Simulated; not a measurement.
**Geometry relaxation of Cu12C (part 1 of 2)**

Cu12C (slab, 13 atoms in the cell), computed with DFT PBE, scalar-relativistic, plane waves, PAW, no spin polarisation.

The structure derives from an entry of the Crystallography Open Database. The input holds or restrains some coordinates. Forces given for the steps count only the free coordinates. Figures and captions count atoms from 1; the log counts them from 0 in places.

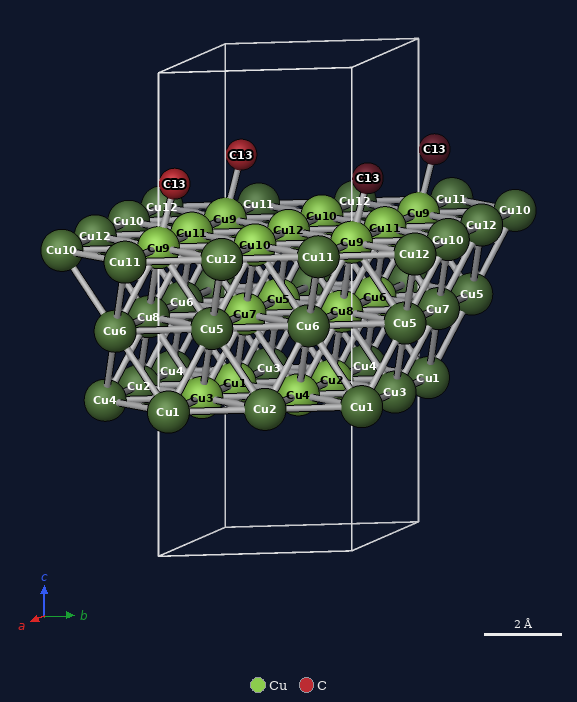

*The input geometry (ball-and-stick view of the cell of the calculation, with the vacuum cut short, seen slightly off an axis; neighbours outside the cell are drawn fainter; atoms are numbered from 1 in the order of the input). An atom can appear more than once, as a periodic image.*

Input file:
```yaml
crystal:
  lattice:
    - [5.1332392722, 0.0, 0.0]
    - [-2.5666196361, 4.4455156134, 0.0]
    - [0.0, 0.0, 19.6236279128]
  atoms:
    - { symbol: Cu, position: [0.3333333333, 0.1666666667, 0.2038359073] }
    - { symbol: Cu, position: [0.3333333333, 0.6666666667, 0.2038359073] }
    - { symbol: Cu, position: [0.8333333333, 0.1666666667, 0.2038359073] }
    - { symbol: Cu, position: [0.8333333333, 0.6666666667, 0.2038359073] }
    - { symbol: Cu, position: [0.1666666667, 0.3333333333, 0.3089002473] }
    - { symbol: Cu, position: [0.1666666667, 0.8333333333, 0.3089002473] }
    - { symbol: Cu, position: [0.6666666667, 0.3333333333, 0.3089002473] }
    - { symbol: Cu, position: [0.6666666667, 0.8333333333, 0.3089002473] }
    - { symbol: Cu, position: [0.0, 0.0, 0.4139717665] }
    - { symbol: Cu, position: [0.0, 0.5, 0.4139717665] }
    - { symbol: Cu, position: [0.5, 0.0, 0.4139717665] }
    - { symbol: Cu, position: [0.5, 0.5, 0.4139717665] }
    - { symbol: C, position: [0.0, 0.0833333333, 0.4997076475] }
basis:
  ecutwfc: 420
kpoints:
  mp_grid: { grid: [6, 6, 1] }
hamiltonian:
  xc: pbe
scf:
  occupations: { method: gaussian, width: 0.1 }
output:
  forces: true
  eigenvalues: true
relax:
  adjacent_minimum: "off"
  f_tol: 0.025
  max_steps: 16
  constraints:
    - { sites: [0, 1, 2, 3, 4, 5, 6, 7, 8, 9, 10, 11] }
    - { sites: [12], fix: xy }
efield:
  axis: 3
  dipole_correction: true
  ramp_width: 0.04
```

Launched with:
```bash
dft run input.yaml --threads 4 --pin off --max-ram 12288MiB --backend cpu --events-out ev --progress --plain --runs-dir out
```

Output:
```
Engine: dft, aarch64-unknown-linux-gnu
Pseudopotentials: kind: paw
Pseudopotential: Cu, paw, valence charge 19, recommended cutoff 420 eV (normal), Cu.paw
Pseudopotential: C, paw, valence charge 4, recommended cutoff 420 eV (normal), C.paw
Functional definition: PBE
  parameter kappa = 0.804
  parameter beta = 0.06672455060314922
  exchange = pbe_x(kappa = kappa, mu = beta*pi^2/3)
  correlation = pbe_c(beta = beta)
Crystal: 13 atoms, lattice volume = 447.809 Å³
Basis set: ecut = 420 eV, 8735 PW (Γ), exchange–correlation on 72×72×270 points (8 copies of the dense FFT grid, shifted against one another)
Bands: 140, of which v1, the nominal top of the filled ones, is band 116 counted from 1 (115 counted from 0)
Symmetry: 1 space group operations
Space group: P1 (ITA 1), of the structure as read, at distance tolerance 7.7e-5 Å
k-points: 20 of 36 (time reversal used)
Non-local potential: Cu, projectors of the file, l = 0: 3, l = 1: 2, l = 2: 3, l = 3: 1
Non-local potential: C, projectors of the file, l = 0: 2, l = 1: 2, l = 2: 1
PAW form: soft (Blöchl's): semilocal exchange-correlation on the pseudo side does not see the compensation charge
PAW one-centre angular grid: Cu, 590 points (default); XC on 64 Gauss nodes
PAW one-centre angular grid: C, 110 points (default); XC on 64 Gauss nodes
Initial density: superposition of atomic densities (neutral atoms: chi_scale 0, normalization atom), corrected by the library's trained network
Initial wavefunctions: pseudopotential atomic-orbital guess
Functional: x = pbe(κ = 0.804, μ = 0.2195149727645171), c = pbe(β = 0.06672455060314922)
SCF iter   1: F=—  HF=-79744.560149 eV  |F-HF|=—  |Δ(HF+E_count)|=         —  Δρ=9.37e-3  dr2=2.35e0  ethr=1.77e-3  p=-0.209 e·Å  D=-8.46e-2 V/Å  ΔV_dip=1.66 eV  dr2_dipole=9.15e-1  V_vac-E_F(+/−)=6.28/4.62 eV  ⟨swp⟩=7.9  Hψ=11851  notcnv=0  defer=164
efield: sawtooth ramp at fractional position 0.8318 (placed from the atoms, in the widest stretch of the axis that holds none; the zero of the levels goes with the place), width 0.0400; the density the first Hamiltonian is built on has a dipole p = -0.209 e·Å; the dipole correction subtracts the counter field D = -8.46e-2 V/Å, which shifts the + side's vacuum level by +1.66 eV against the − side's; the planar-averaged density in the ramp window peaks in size at 7.6e-5 e/Å³
preconditioner: auto → LDOS  [metal: Δε(μ)=0.047 eV  Ē_g=8.077 eV  σ=0.100 eV  W_gap=0.26  n_scr=92 (ndim 8)  ℏωp=20.5 eV  f_vac=0.604  D(μ)=1.55/eV (n_scr^D=4)  β→1.0]
SCF iter   2: F=—  HF=-79745.010607 eV  |F-HF|=—  |Δ(HF+E_count)|=   4.50e-1  Δρ=2.55e-2  dr2=1.44e1  ethr=1.01e-3  p=-0.056 e·Å  D=-2.24e-2 V/Å  ΔV_dip=0.44 eV  dr2_dipole=4.90e0  V_vac-E_F(+/−)=5.42/4.98 eV  ⟨swp⟩=2.0  Hψ=3376  notcnv=0  defer=308  recentre
SCF iter   3: F=—  HF=-79744.486419 eV  |F-HF|=—  |Δ(HF+E_count)|=   5.24e-1  Δρ=3.43e-3  dr2=2.96e-1  ethr=1.01e-3  p=-0.173 e·Å  D=-7.00e-2 V/Å  ΔV_dip=1.37 eV  dr2_dipole=1.05e-1  V_vac-E_F(+/−)=6.09/4.72 eV  ⟨swp⟩=3.0  Hψ=2752  notcnv=0  defer=308
SCF iter   4: F=—  HF=-79744.509605 eV  |F-HF|=—  |Δ(HF+E_count)|=   2.32e-2  Δρ=6.27e-3  dr2=1.09e-1  ethr=1.27e-4  p=-0.157 e·Å  D=-6.35e-2 V/Å  ΔV_dip=1.25 eV  dr2_dipole=2.81e-3  V_vac-E_F(+/−)=5.97/4.72 eV  ⟨swp⟩=2.0  Hψ=4430  notcnv=0  defer=300
SCF iter   5: F=—  HF=-79744.486355 eV  |F-HF|=—  |Δ(HF+E_count)|=   2.32e-2  Δρ=1.31e-3  dr2=6.05e-3  ethr=4.70e-5  p=-0.152 e·Å  D=-6.13e-2 V/Å  ΔV_dip=1.20 eV  dr2_dipole=6.00e-4  V_vac-E_F(+/−)=5.93/4.73 eV  ⟨swp⟩=2.0  Hψ=3676  notcnv=0  defer=300
SCF iter   6: F=—  HF=-79744.486184 eV  |F-HF|=—  |Δ(HF+E_count)|=   1.71e-4  Δρ=8.22e-4  dr2=2.05e-3  ethr=2.61e-6  p=-0.148 e·Å  D=-5.97e-2 V/Å  ΔV_dip=1.17 eV  dr2_dipole=1.15e-6  V_vac-E_F(+/−)=5.90/4.73 eV  ⟨swp⟩=2.0  Hψ=4581  notcnv=0  defer=300
SCF iter   7: F=—  HF=-79744.485937 eV  |F-HF|=—  |Δ(HF+E_count)|=   2.46e-4  Δρ=3.37e-4  dr2=3.60e-4  ethr=8.82e-7  p=-0.147 e·Å  D=-5.95e-2 V/Å  ΔV_dip=1.17 eV  dr2_dipole=4.09e-7  V_vac-E_F(+/−)=5.90/4.73 eV  ⟨swp⟩=2.0  Hψ=4396  notcnv=0  defer=300
SCF iter   8: F=—  HF=-79744.485913 eV  |F-HF|=—  |Δ(HF+E_count)|=   2.46e-5  Δρ=1.20e-4  dr2=4.61e-5  ethr=1.55e-7  p=-0.146 e·Å  D=-5.92e-2 V/Å  ΔV_dip=1.16 eV  dr2_dipole=1.70e-7  V_vac-E_F(+/−)=5.89/4.73 eV  ⟨swp⟩=2.4  Hψ=3870  notcnv=0  defer=300
SCF iter   9: F=-79744.485911 eV  HF=-79744.485912 eV  |F-HF|=1.44e-6  |Δ(HF+E_count)|=   4.28e-7  Δρ=4.17e-5  dr2=5.12e-6  ethr=6.73e-9  p=-0.146 e·Å  D=-5.90e-2 V/Å  ΔV_dip=1.16 eV  dr2_dipole=1.10e-7  V_vac-E_F(+/−)=5.89/4.73 eV  ⟨swp⟩=16.8  Hψ=15883  notcnv=0
SCF 1 converged in 9 iterations: F = -79744.485911 eV  dr2 = 5.12e-6
  greatest PAW one-centre occupation: 1.000 electrons in one spin orbital (limit 2), on the Cu atom at site 11 (counted from 0), in its partial waves of l = 0
relax step   1: F+E_penalty+E_count = -79744.48591092 eV  Δ(F+E_penalty+E_count) = +0.000e0 eV  max|allowed force component| = 4.022e-1 eV/Å  Δτ_max = 0.0000 Å  (9 SCF iters, dr2 threshold 1.56e-5 eV, accepted)
Initial density: handed on by an earlier stage of this run
Initial wavefunctions: those handed on with the density
iter 1 solved again at ethr=8.36e-7 eV; its pass at ethr=3.10e-3 eV (dr2=1.94e-3 eV) is discarded
SCF iter   1: F=—  HF=-79744.488613 eV  |F-HF|=—  |Δ(HF+E_count)|=         —  Δρ=5.13e-4  dr2=1.93e-3  ethr=8.36e-7  p=-0.146 e·Å  D=-5.90e-2 V/Å  ΔV_dip=1.16 eV  dr2_dipole=2.34e-4  V_vac-E_F(+/−)=5.89/4.73 eV  ⟨swp⟩=1.7  Hψ=6814  notcnv=0  defer=55
efield: sawtooth ramp at fractional position 0.8318 (handed on by an earlier solve), width 0.0400; the density the first Hamiltonian is built on has a dipole p = -0.146 e·Å; the dipole correction subtracts the counter field D = -5.90e-2 V/Å, which shifts the + side's vacuum level by +1.16 eV against the − side's; the planar-averaged density in the ramp window peaks in size at 2.5e-5 e/Å³
preconditioner: auto → LDOS  [metal: Δε(μ)=0.061 eV  Ē_g=8.028 eV  σ=0.100 eV  W_gap=0.32  n_scr=92 (ndim 8)  ℏωp=20.5 eV  f_vac=0.604  D(μ)=2.86/eV (n_scr^D=6)  β→1.0]
SCF iter   2: F=—  HF=-79744.488690 eV  |F-HF|=—  |Δ(HF+E_count)|=   7.76e-5  Δρ=6.69e-4  dr2=3.46e-3  ethr=8.30e-7  p=-0.146 e·Å  D=-5.91e-2 V/Å  ΔV_dip=1.16 eV  dr2_dipole=6.77e-4  V_vac-E_F(+/−)=5.89/4.73 eV  ⟨swp⟩=2.1  Hψ=4823  notcnv=0  defer=55
SCF iter   3: F=—  HF=-79744.488521 eV  |F-HF|=—  |Δ(HF+E_count)|=   1.70e-4  Δρ=3.57e-4  dr2=3.68e-4  ethr=8.30e-7  p=-0.145 e·Å  D=-5.86e-2 V/Å  ΔV_dip=1.15 eV  dr2_dipole=4.81e-6  V_vac-E_F(+/−)=5.88/4.73 eV  ⟨swp⟩=2.0  Hψ=4819  notcnv=0  defer=55
SCF iter   4: F=—  HF=-79744.488459 eV  |F-HF|=—  |Δ(HF+E_count)|=   6.15e-5  Δρ=7.16e-5  dr2=3.46e-5  ethr=1.58e-7  p=-0.145 e·Å  D=-5.86e-2 V/Å  ΔV_dip=1.15 eV  dr2_dipole=8.30e-6  V_vac-E_F(+/−)=5.89/4.74 eV  ⟨swp⟩=3.0  Hψ=4933  notcnv=0  defer=55
SCF iter   5: F=-79744.488454 eV  HF=-79744.488458 eV  |F-HF|=3.23e-6  |Δ(HF+E_count)|=   1.36e-6  Δρ=3.68e-5  dr2=4.49e-6  ethr=4.36e-9  p=-0.145 e·Å  D=-5.87e-2 V/Å  ΔV_dip=1.15 eV  dr2_dipole=7.71e-8  V_vac-E_F(+/−)=5.89/4.73 eV  ⟨swp⟩=11.1  Hψ=12843  notcnv=0
SCF 2 converged in 5 iterations: F = -79744.488454 eV  dr2 = 4.49e-6
relax step   2: F+E_penalty+E_count = -79744.48845443 eV  Δ(F+E_penalty+E_count) = -2.544e-3 eV  max|allowed force component| = 2.542e-1 eV/Å  Δτ_max = 0.0077 Å  (5 SCF iters, dr2 threshold 1.01e-5 eV, accepted)
SCF iter   1: F=—  HF=-79744.490570 eV  |F-HF|=—  |Δ(HF+E_count)|=         —  Δρ=8.75e-4  dr2=5.37e-3  ethr=2.38e-5  p=-0.145 e·Å  D=-5.87e-2 V/Å  ΔV_dip=1.15 eV  dr2_dipole=6.38e-4  V_vac-E_F(+/−)=5.89/4.73 eV  ⟨swp⟩=2.0  Hψ=4811  notcnv=0  defer=131
efield: sawtooth ramp at fractional position 0.8318 (handed on by an earlier solve), width 0.0400; the density the first Hamiltonian is built on has a dipole p = -0.145 e·Å; the dipole correction subtracts the counter field D = -5.87e-2 V/Å, which shifts the + side's vacuum level by +1.15 eV against the − side's; the planar-averaged density in the ramp window peaks in size at 2.5e-5 e/Å³
preconditioner: auto → LDOS  [metal: Δε(μ)=0.064 eV  Ē_g=8.035 eV  σ=0.100 eV  W_gap=0.34  n_scr=92 (ndim 8)  ℏωp=20.5 eV  f_vac=0.604  D(μ)=2.78/eV (n_scr^D=6)  β→1.0]
SCF iter   2: F=—  HF=-79744.490915 eV  |F-HF|=—  |Δ(HF+E_count)|=   3.45e-4  Δρ=1.18e-3  dr2=9.80e-3  ethr=2.32e-6  p=-0.146 e·Å  D=-5.89e-2 V/Å  ΔV_dip=1.16 eV  dr2_dipole=1.74e-3  V_vac-E_F(+/−)=5.89/4.73 eV  ⟨swp⟩=2.0  Hψ=5541  notcnv=0  defer=160
SCF iter   3: F=—  HF=-79744.490325 eV  |F-HF|=—  |Δ(HF+E_count)|=   5.90e-4  Δρ=6.06e-4  dr2=1.03e-3  ethr=2.32e-6  p=-0.144 e·Å  D=-5.81e-2 V/Å  ΔV_dip=1.14 eV  dr2_dipole=7.86e-6  V_vac-E_F(+/−)=5.88/4.74 eV  ⟨swp⟩=2.0  Hψ=4820  notcnv=0  defer=160
SCF iter   4: F=—  HF=-79744.490085 eV  |F-HF|=—  |Δ(HF+E_count)|=   2.39e-4  Δρ=1.03e-4  dr2=8.77e-5  ethr=4.45e-7  p=-0.144 e·Å  D=-5.81e-2 V/Å  ΔV_dip=1.14 eV  dr2_dipole=2.36e-5  V_vac-E_F(+/−)=5.88/4.74 eV  ⟨swp⟩=2.9  Hψ=4893  notcnv=0  defer=160
SCF iter   5: F=—  HF=-79744.490081 eV  |F-HF|=—  |Δ(HF+E_count)|=   4.37e-6  Δρ=5.15e-5  dr2=8.71e-6  ethr=3.78e-8  p=-0.144 e·Å  D=-5.82e-2 V/Å  ΔV_dip=1.14 eV  dr2_dipole=7.09e-8  V_vac-E_F(+/−)=5.88/4.74 eV  ⟨swp⟩=2.8  Hψ=3916  notcnv=0  defer=160
SCF iter   6: F=-79744.490081 eV  HF=-79744.490081 eV  |F-HF|=2.25e-7  |Δ(HF+E_count)|=   3.10e-7  Δρ=2.38e-5  dr2=1.80e-6  ethr=1.74e-9  p=-0.144 e·Å  D=-5.82e-2 V/Å  ΔV_dip=1.14 eV  dr2_dipole=8.00e-8  V_vac-E_F(+/−)=5.88/4.74 eV  ⟨swp⟩=11.5  Hψ=12658  notcnv=0
SCF 3 converged in 6 iterations: F = -79744.490081 eV  dr2 = 1.80e-6
relax step   3: F+E_penalty+E_count = -79744.49008120 eV  Δ(F+E_penalty+E_count) = -1.627e-3 eV  max|allowed force component| = 9.537e-3 eV/Å  Δτ_max = 0.0131 Å  (6 SCF iters, dr2 threshold 4.04e-6 eV, accepted)
iter 1 solved again at ethr=7.76e-10 eV; its pass at ethr=3.10e-3 eV (dr2=1.80e-6 eV) is discarded
SCF iter   1: F=—  HF=-79744.490079 eV  |F-HF|=—  |Δ(HF+E_count)|=         —  Δρ=2.37e-5  dr2=1.80e-6  ethr=7.76e-10  p=-0.144 e·Å  D=-5.82e-2 V/Å  ΔV_dip=1.14 eV  dr2_dipole=8.51e-8  V_vac-E_F(+/−)=5.88/4.74 eV  ⟨swp⟩=1.0  Hψ=6600  notcnv=0
efield: sawtooth ramp at fractional position 0.8318 (handed on by an earlier solve), width 0.0400; the density the first Hamiltonian is built on has a dipole p = -0.144 e·Å; the dipole correction subtracts the counter field D = -5.82e-2 V/Å, which shifts the + side's vacuum level by +1.14 eV against the − side's; the planar-averaged density in the ramp window peaks in size at 2.5e-5 e/Å³
preconditioner: auto → LDOS  [metal: Δε(μ)=0.065 eV  Ē_g=8.037 eV  σ=0.100 eV  W_gap=0.34  n_scr=92 (ndim 8)  ℏωp=20.5 eV  f_vac=0.604  D(μ)=2.70/eV (n_scr^D=6)  β→1.0]
SCF iter   2: F=—  HF=-79744.490086 eV  |F-HF|=—  |Δ(HF+E_count)|=   6.77e-6  Δρ=7.91e-5  dr2=1.90e-5  ethr=7.76e-10  p=-0.144 e·Å  D=-5.81e-2 V/Å  ΔV_dip=1.14 eV  dr2_dipole=4.39e-7  V_vac-E_F(+/−)=5.88/4.74 eV  ⟨swp⟩=2.5  Hψ=4901  notcnv=0
SCF iter   3: F=—  HF=-79744.490083 eV  |F-HF|=—  |Δ(HF+E_count)|=   3.35e-6  Δρ=7.35e-6  dr2=1.49e-7  ethr=7.76e-10  p=-0.144 e·Å  D=-5.81e-2 V/Å  ΔV_dip=1.14 eV  dr2_dipole=9.80e-12  V_vac-E_F(+/−)=5.88/4.74 eV  ⟨swp⟩=2.2  Hψ=4815  notcnv=0
SCF iter   4: F=—  HF=-79744.490083 eV  |F-HF|=—  |Δ(HF+E_count)|=   1.04e-7  Δρ=6.80e-6  dr2=1.57e-7  ethr=4.31e-11  p=-0.144 e·Å  D=-5.81e-2 V/Å  ΔV_dip=1.14 eV  dr2_dipole=1.11e-8  V_vac-E_F(+/−)=5.88/4.74 eV  ⟨swp⟩=9.6  Hψ=11977  notcnv=0
SCF iter   5: F=-79744.490083 eV  HF=-79744.490083 eV  |F-HF|=1.04e-8  |Δ(HF+E_count)|=   6.21e-9  Δρ=1.78e-6  dr2=1.11e-8  ethr=4.31e-11  p=-0.144 e·Å  D=-5.81e-2 V/Å  ΔV_dip=1.14 eV  dr2_dipole=1.18e-9  V_vac-E_F(+/−)=5.88/4.74 eV  ⟨swp⟩=6.0  Hψ=11170  notcnv=0
SCF 4 converged in 5 iterations: F = -79744.490083 eV  dr2 = 1.11e-8
relax step   4: F+E_penalty+E_count = -79744.49008284 eV  Δ(F+E_penalty+E_count) = -1.638e-6 eV  max|allowed force component| = 9.244e-3 eV/Å  Δτ_max = 0.0000 Å  (5 SCF iters, accepted)
```

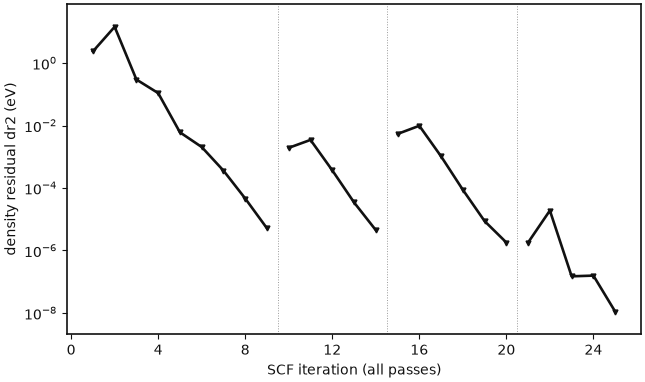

*Convergence of the self-consistent field: density residual dr2 against the SCF iteration. The dotted lines part the SCF passes of the relaxation: geometry steps, rejected trials and re-solves on a re-selected basis.*

The passes take 9, 5, 6 and 5 iterations.

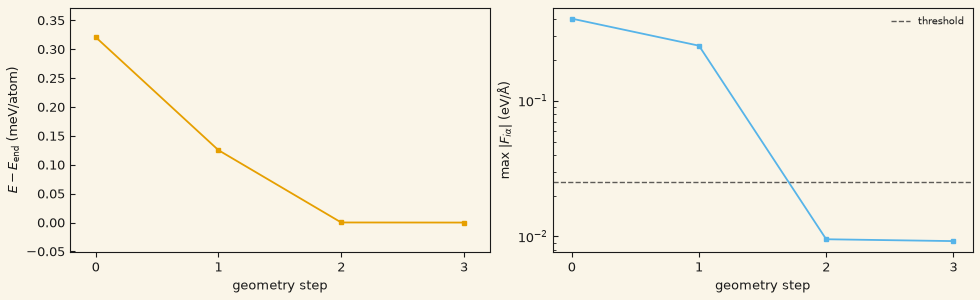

*Progress of the restrained relaxation, step by step (the first geometry is step 0 here and step 1 in the log).*

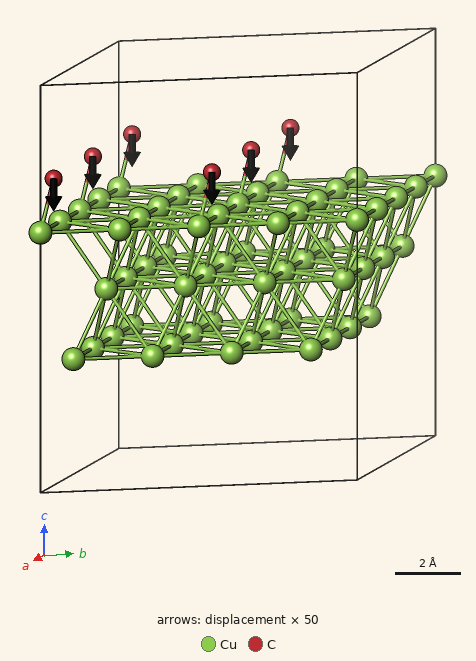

*The starting structure with the displacements as black arrows, magnified 50 times (ball-and-stick view of the 2 × 2 repeat of the cell, with the vacuum cut short, seen slightly off an axis).*

C13 moves most: 0.021 Å. Cu stays in place. The cell stays as it was. Among the contacts that change: Cu9–C13 1.736 → 1.716 Å. Over 3 geometry steps the energy falls by 0.3 meV per atom. Largest force component: 0.4 eV/Å at the start, 0.0092 eV/Å at the end. (Atoms are counted from 1 in the order of the input.)

```
SCF converged after 5 iterations
Free energy (F): -79744.490083 eV
Harris-Foulkes:  -79744.490083 eV  (|F-HF|=1.04e-8)
Internal energy: -79744.476587 eV  (E = F + TS)
E sigma→0 (E₀):  -79744.483335 eV
Entropy (-TS):   -0.013496 eV (-1.038 meV/atom)
Fermi energy:    1.971307 eV
Dipole field:    D = -0.058092 V/Å  (p = -0.143763 e·Å, saw-weighted, corrected)
Work function:   Φ+ = 5.8762 eV   Φ− = 4.7363 eV
Levels:          The Fermi level and band energies are counted from a zero that moves with the ramp; work functions are not
--- Per-component energies (eV) ---
  E_band       = -7677.639531
  E_kinetic    = 3669.151916
  E_local      = -380864.826991  (includes V_loc(G=0)·N_el)
  E_nonlocal   = 4716.499036
  E_hartree    = 185843.409923
  E_xc         = -1111.215113
  E_vxc        = -1430.427702  (∫ρ·V_xc dr)
  E_paw        = -20061.563442  (= ΣΔE_a)
  E_vpaw       = -5444.383628  (= ΣTr[D̂ρ^β])
  E_aug_tail   = 0.003269  (compensation charges beyond the density's cutoff)
  E_efield     = 0.004176  (sawtooth field / dipole correction)
  E_vefield    = -10.464203  (∫n·V_field dr)
  E_ewald      = 128064.060639
  E_smearing   = -0.013496  (= −TS)
  E_closure    = -0.000000  (closes the sum)
  Σ components = -79744.490083   (vs F -79744.490083, Δ=0.00e0)
```

The PBE relaxation behind this (13 atoms in its input) needed 1.9 min of wall time on 4 threads of Arm Neoverse V2, with a peak memory of 2 GiB. The host was shared, so the time is rough. The program was a development build.
